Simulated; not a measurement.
# CaCu2S2: convergence and level of theory in optics

Settings are changed, step by step, from a base run on CaCu2S2.

Method: DFT, PBE, plane-wave PAW, default files, scalar-relativistic, independent-particle optical response without local fields.

In doubt: masses and optical values from hybrid runs of this build are listed as unsure, which bears on optical spectra.

## 1. Starting point

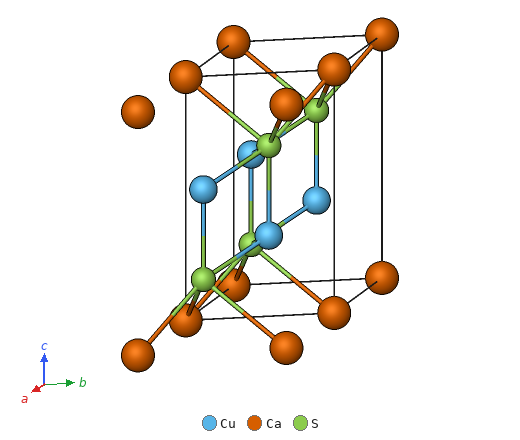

Start, viewed slightly off an axis; copper blue, calcium orange, sulfur green. 2×1×1 cells are drawn. Bonds to atoms that aren't drawn are left out. Some periodic images of atoms are drawn too.

## 2. Spectrum

With the density converged, the vertical transitions are summed over the zone.

Input file input.yaml:

```yaml
crystal:
  lattice:
    - [3.9399999606, 0.0, 0.0]
    - [-1.9699999803, 3.4121400568, 0.0]
    - [0.0, 0.0, 6.523]
  atoms:
    - { symbol: Cu, position: [0.6666666667, 0.3333333333, 0.62351] }
    - { symbol: Cu, position: [0.3333333333, 0.6666666667, 0.37649] }
    - { symbol: Ca, position: [0.0, 0.0, 0.0] }
    - { symbol: S, position: [0.6666666667, 0.3333333333, 0.2537] }
    - { symbol: S, position: [0.3333333333, 0.6666666667, 0.7463] }
kpoints:
  mp_grid: { grid: [7, 7, 4] }
scf:
  occupations: { method: fixed }
hamiltonian:
  xc: pbe
  pseudopotentials: { kind: paw }
output:
  optics:
    e_range: [0, 20]
    de: 0.05
    sigma: 0.1
    nscf_kmesh: { grid: [6, 6, 4] }
    bands: { spectra_wanted_up_to: 20 }
```

On the command line:

```
$ dft run input.yaml --threads 4 --pin off --max-ram 8192MiB --backend cpu --events-out ev --progress --plain --runs-dir out
```

Numbers of over 12 decimals in the logs are rounded to 6 here.

The log of the run:

```text
[...]
Crystal: 5 atoms, lattice volume = 87.694 Å³
Basis set: ecut = 420 eV, 1761 PW (Γ)
Bands: 36, of which v1, the nominal top of the filled ones, is band 30 counted from 1 (29 counted from 0)
[...]
Space group: P-3m1 (ITA 164), of the structure as read, at distance tolerance 4.4e-5 Å
k-points: 28 of 196
[...]
preconditioner: auto → Resta (q_TF=auto, 2.561 Å⁻¹)  ε∞=7.4  [insulator: Δε(μ)=1.075 eV  Ē_g=10.172 eV  n_scr=22 (ndim 8)  ℏωp=25.7 eV  f_vac=0.020  ε∞_Penn≈7.4]
[...]
SCF 1 converged in 11 iterations: F = -16876.012622 eV  dr2 = 3.49e-12
[...]
SCF converged after 11 iterations
Free energy (F): -16876.012622 eV
[...]
Fermi energy:    9.987047 eV
[...]
(head of the table of spectra)
# eps_inf(xx yy zz) = 8.672837 8.672837 9.031160
# eps_inf_bands = all
# eps_inf_summed_bands(xx yy zz) = 8.595991 8.595991 8.953952
# eps_inf_completed(xx yy zz) = 8.672837 8.672837 9.031160
# k_sum = mesh_cells
# eps2_relative_error = 0.0006
# eps_inf_relative_error = 0.0037
# f_sum_n_eff(xx yy zz) = 25.770427 25.770427 25.766660 of n_electrons = 60.000000
# f_sum_n_eff_momentum_only(xx yy zz) = 25.268830 25.268830 25.311986
# n_bands = 77
# n_bands_set_by = photon_energy
# valid_up_to_ev = 28.015750
# evaluated_top_ev = 143.500000
# all_electron_strengths = true
# band_completion = completed
# lanczos_steps = 9
# wanted_up_to_ev = 20.000000
# change_inside_cells = 0.0013 (estimated)
```

Run time: 82 s. Hardware: 4 threads of Arm Neoverse V1, shared host; peak memory 1.2 GiB; 5.3 min of CPU time.

Read-outs, printed or worked out from the files:

* electronic dielectric constant ε∞, mean over x, y and z (by symmetry where fewer were run): 8.792
* absorption onset, first axis (α over 10⁴ cm⁻¹, or the direct gap if that lies higher): 1.173 eV
* main peak of Im epsilon, first axis: 3.562 eV
* photocurrent from vertical transitions in a film 500 nm thick on a perfect mirror (two passes), AM1.5G, no front reflection, all carriers collected: 39.89 mA/cm²
* least direct gap on the mesh: 1.077 eV
* bands summed: 77
* spectra valid up to: 28.02 eV
* program's estimate of the k-sum error in Im epsilon: 0.06 %
* electrons in the f-sum: 25.77

The Im ε has structure finer than the step of the table below, so its rows give means over 1 eV, whole bins alone (the curve runs from 0 to 20 eV). Peaks (eV: height): E ∥ x or y 3.5: 10.3, 7.0: 9.13, 7.9: 7.37; E ∥ z 3.0: 14.9, 7.0: 10.6.

Table of Im ε by photon energy; means over each step:

```
photon energy (eV)  E ∥ x or y  E ∥ z
                 1       0.308  0.281
                 2        1.82   1.66
                 3        7.85   10.3
                 4        8.18   7.46
                 5        6.32   7.33
                 6        7.27   6.67
                 7        8.04   8.54
                 8        6.82   6.03
                 9        4.63   4.13
                10        2.20   2.37
                11        1.87   1.96
                12        1.74   1.71
                13        1.21   1.20
                14       0.979   1.02
                15       0.711  0.923
                16       0.737  0.822
                17       0.579  0.529
                18       0.517  0.323
                19       0.351  0.307
```

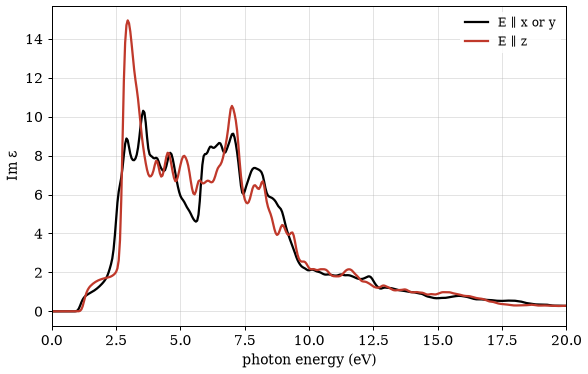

Im ε against photon energy.

## 3. Base functional on a coarse mesh, 5×5×3

A hybrid is affordable only on a coarse mesh and without interpolation, so the base functional is run as a yardstick in that way too.

input.yaml, the sections that differ from step 2:

```yaml
kpoints:
  mp_grid: { grid: [4, 4, 2] }
scf:
  occupations: { method: fixed }
  n_extra_bands: 18
output:
  optics:
    e_range: [0, 12]
    de: 0.05
    sigma: 0.2
    nscf_kmesh: { grid: [5, 5, 3] }
    kdotp_interpolation: "off"
    bands: scf
# crystal, hamiltonian: as in step 2
```

The log of the run:

```text
[...]
Crystal: 5 atoms, lattice volume = 87.694 Å³
Basis set: ecut = 420 eV, 1761 PW (Γ)
Bands: 48, of which v1, the nominal top of the filled ones, is band 30 counted from 1 (29 counted from 0)
[...]
k-points: 8 of 32
[...]
SCF 1 converged in 11 iterations: F = -16875.982496 eV  dr2 = 3.02e-12
[...]
SCF converged after 11 iterations
Free energy (F): -16875.982496 eV
[...]
Fermi energy:    9.991419 eV
[...]
(head of the table of spectra)
# eps_inf(xx yy zz) = 9.867546 9.867546 9.270226
# eps_inf_bands = summed_by_request
# eps_inf_summed_bands(xx yy zz) = 9.867546 9.867546 9.270226
# k_sum = mesh_points (output.optics.kdotp_interpolation: off)
# eps_inf_relative_error = 0.1524
# f_sum_n_eff(xx yy zz) = 21.775806 21.775806 21.756003 of n_electrons = 60.000000
# f_sum_n_eff_momentum_only(xx yy zz) = 21.219854 21.219854 21.302255
# n_bands = 48
# valid_up_to_ev = 10.781391
# loss_band_truncation_warned_of = loss_summed_bands_xx loss_summed_bands_yy loss_summed_bands_zz
# evaluated_top_ev = 126.200000
# all_electron_strengths = true
```

Elapsed: 2.5 s, on 4 threads; peak memory 0.36 GiB.

Numbers from this step:

```
electronic dielectric constant ε∞, mean over x, y and z (by symmetry where fewer were run) : 9.668
bands summed                                                                               : 48
spectra valid up to                                                                        : 10.78 eV
electrons in the f-sum                                                                     : 21.78
```

The sum runs over mesh points 0.37 Å⁻¹ apart with no interpolation, so peaks are partly noise of the mesh, and static values can be far off.

The runs together, line E ∥ x or y. Table of Im ε, E ∥ x or y by photon energy; read off at these points:

```
photon energy (eV)  base run  base functional on a coarse mesh, 5×5×3
               0.0         0                                        0
               1.0    0.0486                                     4.87
               2.0      1.49                                     2.14
               3.0      8.45                                     9.57
               3.2      7.77                                     10.1
               3.6      10.2                                     8.50
               4.0      7.86                                     4.77
               4.6      8.15                                     8.07
               5.0      5.93                                     7.06
               5.8      6.65                                     9.26
               6.0      8.09                                     8.12
               7.0      9.10                                     6.26
               8.0      7.31                                     8.15
               9.0      4.87                                     4.70
              10.0      2.11                                     2.43
              11.0      1.84                                        -
              12.0      1.66                                        -
              13.0      1.22                                        -
              14.0     0.987                                        -
              15.0     0.674                                        -
              16.0     0.773                                        -
              17.0     0.582                                        -
              18.0     0.544                                        -
              19.0     0.349                                        -
              20.0     0.282                                        -
```

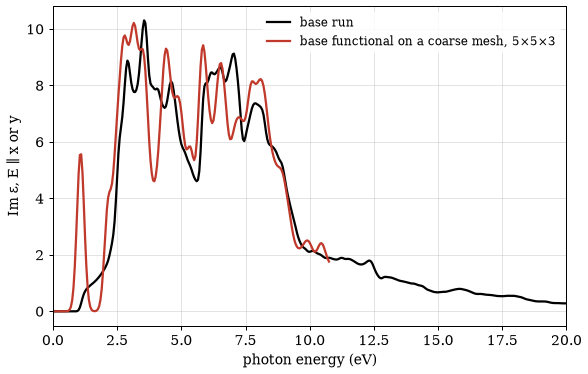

Im ε, E ∥ x or y against photon energy.

ε∞ goes from 8.79 to 9.67 and the least direct gap stays at 1.08 eV, in 3.0 % of the base run's time. The lines are 0.2 eV wide here and 0.1 eV there, which moves peaks by itself. This run lacks the estimate for the higher bands; the summed bands alone gave 8.72 in the other.

## 4. Hybrid HSE06

With a share of exact exchange the empty bands move up; the electron-hole attraction is still left out at this level.

This step: DFT, HSE06, plane-wave PAW, default files, scalar-relativistic, independent-particle optical response without local fields.

input.yaml: that of step 3 with these lines changed.

```diff
@@ -17,3 +17,3 @@
 hamiltonian:
-  xc: pbe
+  xc: hse06
   pseudopotentials: { kind: paw }
@@ -25,3 +25,2 @@
     nscf_kmesh: { grid: [5, 5, 3] }
-    kdotp_interpolation: "off"
     bands: scf
```

The log of the run:

```text
[...]
Crystal: 5 atoms, lattice volume = 87.694 Å³
Basis set: ecut = 420 eV, 1761 PW (Γ)
Bands: 48, of which v1, the nominal top of the filled ones, is band 30 counted from 1 (29 counted from 0)
[...]
k-points: 8 of 32
[...]
SCF 4 converged in 4 iterations: F = -16876.580268 eV  dr2 = 6.11e-12
[...]
Free energy (F): -16876.580268 eV
[...]
Fermi energy:    9.158012 eV
[...]
(head of the table of spectra)
# eps_inf(xx yy zz) = 6.061432 6.061432 6.103128
# eps_inf_bands = summed_by_request
# eps_inf_summed_bands(xx yy zz) = 6.061432 6.061432 6.103128
# k_sum = mesh_points (a hybrid's exchange is known at the k-points alone)
# f_sum_n_eff(xx yy zz) = 24.158618 24.158618 24.220486 of n_electrons = 60.000000
# f_sum_n_eff_momentum_only(xx yy zz) = 18.447744 18.447744 18.531922
# n_bands = 48
# valid_up_to_ev = 8.246190
[...]
# evaluated_top_ev = 133.200000
# all_electron_strengths = true
```

Wall time 5.1 min (4 threads); peak memory 1.1 GiB; 20 min of CPU time.

Numbers from this step:

* electronic dielectric constant ε∞, mean over x, y and z (by symmetry where fewer were run): 6.075
* least direct gap on the mesh: 2.394 eV
* spectra valid up to: 8.246 eV
* electrons in the f-sum: 24.16

The sum runs over mesh points 0.37 Å⁻¹ apart with no interpolation, so peaks are partly noise of the mesh and static values carry its error.

The runs together, line E ∥ x or y. Im ε, E ∥ x or y against photon energy; read off at these points:

```
photon energy (eV)  yardstick  hybrid HSE06
               0.0          0             0
               1.0       4.87             0
               2.0       2.14        0.0375
               3.0       9.57        4.7e-4
               3.2       10.1        0.0410
               4.0       4.77          5.50
               4.4       9.30          5.73
               5.0       7.06          8.47
               5.8       9.26          6.01
               6.0       8.12          7.76
               6.6       8.61          6.92
               7.0       6.26          5.49
               8.0       8.15          6.19
               9.0       4.70             -
              10.0       2.43             -
```

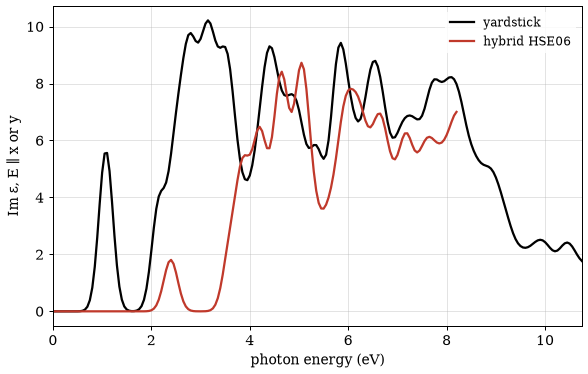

Im ε, E ∥ x or y against photon energy.

Against “base functional on a coarse mesh, 5×5×3”: ε∞ goes from 9.67 to 6.08 and the least direct gap goes from 1.08 to 2.39 eV, at 125 times that run's time.

## 5. Functional LDA

Another local or semilocal functional on the same cell shows how much of the result is the choice of functional.

This step: DFT, LDA, plane-wave PAW, default files, scalar-relativistic, independent-particle optical response without local fields.

input.yaml: that of step 4 with these lines changed.

```diff
@@ -12,8 +12,7 @@
 kpoints:
-  mp_grid: { grid: [4, 4, 2] }
+  mp_grid: { grid: [7, 7, 4] }
 scf:
   occupations: { method: fixed }
-  n_extra_bands: 18
 hamiltonian:
-  xc: hse06
+  xc: lda
   pseudopotentials: { kind: paw }
@@ -21,6 +20,6 @@
   optics:
-    e_range: [0, 12]
+    e_range: [0, 20]
     de: 0.05
-    sigma: 0.2
-    nscf_kmesh: { grid: [5, 5, 3] }
-    bands: scf
+    sigma: 0.1
+    nscf_kmesh: { grid: [6, 6, 4] }
+    bands: { spectra_wanted_up_to: 20 }
```

The log of the run:

```text
[...]
Crystal: 5 atoms, lattice volume = 87.694 Å³
Basis set: ecut = 420 eV, 1761 PW (Γ)
Bands: 36, of which v1, the nominal top of the filled ones, is band 30 counted from 1 (29 counted from 0)
[...]
k-points: 28 of 196
[...]
SCF 1 converged in 12 iterations: F = -16628.020594 eV  dr2 = 7.59e-13
[...]
SCF converged after 12 iterations
Free energy (F): -16628.020594 eV
[...]
Fermi energy:    9.651347 eV
[...]
(head of the table of spectra)
# eps_inf(xx yy zz) = 9.143058 9.143058 9.496884
# eps_inf_bands = all
# eps_inf_summed_bands(xx yy zz) = 9.065433 9.065433 9.418874
# eps_inf_completed(xx yy zz) = 9.143058 9.143058 9.496884
# k_sum = mesh_cells
# eps2_relative_error = 0.0006
# eps_inf_relative_error = 0.0037
# f_sum_n_eff(xx yy zz) = 25.719402 25.719402 25.713258 of n_electrons = 60.000000
# f_sum_n_eff_momentum_only(xx yy zz) = 25.374955 25.374955 25.417436
# n_bands = 77
# n_bands_set_by = photon_energy
# valid_up_to_ev = 27.932244
# evaluated_top_ev = 142.600000
# all_electron_strengths = true
# band_completion = completed
# lanczos_steps = 9
# wanted_up_to_ev = 20.000000
# change_inside_cells = 0.0013 (estimated)
```

Run time: 82 s. Hardware: 4 threads; peak memory 1.2 GiB; 5.4 min of CPU time.

Numbers from this step:

```
electronic dielectric constant ε∞, mean over x, y and z (by symmetry where fewer were run)                                                          : 9.261
absorption onset, first axis (α over 10⁴ cm⁻¹, or the direct gap if that lies higher)                                                               : 1.048 eV
main peak of Im epsilon, first axis                                                                                                                 : 3.524 eV
photocurrent from vertical transitions in a film 500 nm thick on a perfect mirror (two passes), AM1.5G, no front reflection, all carriers collected : 45.12 mA/cm²
least direct gap on the mesh                                                                                                                        : 0.9540 eV
bands summed                                                                                                                                        : 77
spectra valid up to                                                                                                                                 : 27.93 eV
electrons in the f-sum                                                                                                                              : 25.72
```

The runs together, line E ∥ x or y. Table of Im ε, E ∥ x or y by photon energy; read off at these points:

```
photon energy (eV)  base run  functional LDA
               0.0         0               0
               1.0    0.0486           0.430
               2.0      1.49            1.87
               3.0      8.45            8.33
               3.5      10.0            10.7
               3.6      10.2            10.3
               4.0      7.86            8.33
               4.6      8.15            8.35
               5.0      5.93            6.13
               6.0      8.09            8.52
               7.0      9.10            9.01
               8.0      7.31            7.22
               9.0      4.87            4.62
              10.0      2.11            2.11
              11.0      1.84            1.78
              12.0      1.66            1.63
              13.0      1.22            1.14
              14.0     0.987           0.929
              15.0     0.674           0.682
              16.0     0.773           0.752
              17.0     0.582           0.577
              18.0     0.544           0.517
              19.0     0.349           0.353
              20.0     0.282           0.278
```

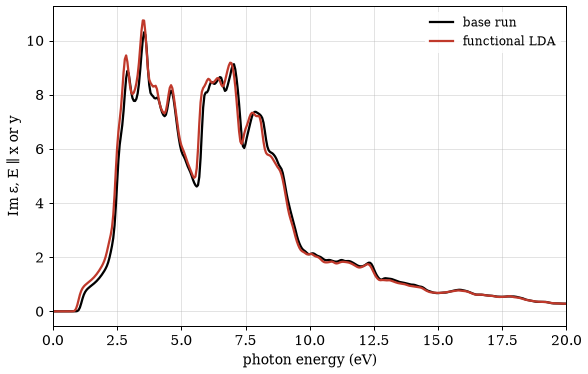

Im ε, E ∥ x or y against photon energy.

ε∞ goes from 8.79 to 9.26, the least direct gap goes from 1.08 to 0.954 eV, the onset goes from 1.17 to 1.05 eV and the main peak goes from 3.56 to 3.52 eV, at about the same cost.

## 6. Functional r2SCAN

r2SCAN is a meta-GGA; through the kinetic-energy density it tends to open gaps somewhat over a GGA.

This step: DFT, r2SCAN, plane-wave PAW, default files, scalar-relativistic, independent-particle optical response without local fields.

input.yaml: that of step 5 with these lines changed.

```diff
@@ -16,3 +16,3 @@
 hamiltonian:
-  xc: lda
+  xc: r2scan
   pseudopotentials: { kind: paw }
```

The log of the run:

```text
[...]
Crystal: 5 atoms, lattice volume = 87.694 Å³
Basis set: ecut = 500 eV, 2237 PW (Γ), exchange–correlation on 120×120×192 points (64 copies of the dense FFT grid, shifted against one another)
Bands: 36, of which v1, the nominal top of the filled ones, is band 30 counted from 1 (29 counted from 0)
[...]
k-points: 28 of 196
[...]
SCF 1 converged in 11 iterations: F = -16901.256755 eV  dr2 = 2.84e-12
[...]
SCF converged after 11 iterations
Free energy (F): -16901.256755 eV
[...]
Fermi energy:    9.858196 eV
[...]
(head of the table of spectra)
# eps_inf(xx yy zz) = 7.454464 7.454464 7.739705
# eps_inf_bands = all
# eps_inf_summed_bands(xx yy zz) = 7.379783 7.379783 7.664761
# eps_inf_completed(xx yy zz) = 7.454464 7.454464 7.739705
# k_sum = mesh_cells
# eps2_relative_error = 0.0006
# eps_inf_relative_error = 0.0037
# f_sum_n_eff(xx yy zz) = 26.869899 26.869899 26.872320 of n_electrons = 60.000000
# f_sum_n_eff_momentum_only(xx yy zz) = 24.020274 24.020274 24.058994
# n_bands = 77
# n_bands_set_by = photon_energy
# valid_up_to_ev = 29.307730
# evaluated_top_ev = 148.700000
# all_electron_strengths = true
# band_completion = completed
# lanczos_steps = 10
# wanted_up_to_ev = 20.000000
# change_inside_cells = 0.0012 (estimated)
```

Elapsed: 98 s, on 4 threads; peak memory 1.5 GiB; 6.5 min of CPU time.

Read-outs, printed or worked out from the files:

- electronic dielectric constant ε∞, mean over x, y and z (by symmetry where fewer were run): 7.550
- absorption onset, first axis (α over 10⁴ cm⁻¹, or the direct gap if that lies higher): 1.658 eV
- main peak of Im epsilon, first axis: 3.875 eV
- photocurrent from vertical transitions in a film 500 nm thick on a perfect mirror (two passes), AM1.5G, no front reflection, all carriers collected: 23.10 mA/cm²
- least direct gap on the mesh: 1.556 eV
- spectra valid up to: 29.31 eV
- electrons in the f-sum: 26.87

(Part 1 of 2 ends here.)

[Logs are printed without paths, hosts, clocks, repeated set-up lines and the standing remarks that a program may print on its own settings, such as how far it seeks lower states.]

[Hosts, paths, dates, database ids (printed as entryN), source tags and the programs' standing remarks are cut or masked in the printed files.]
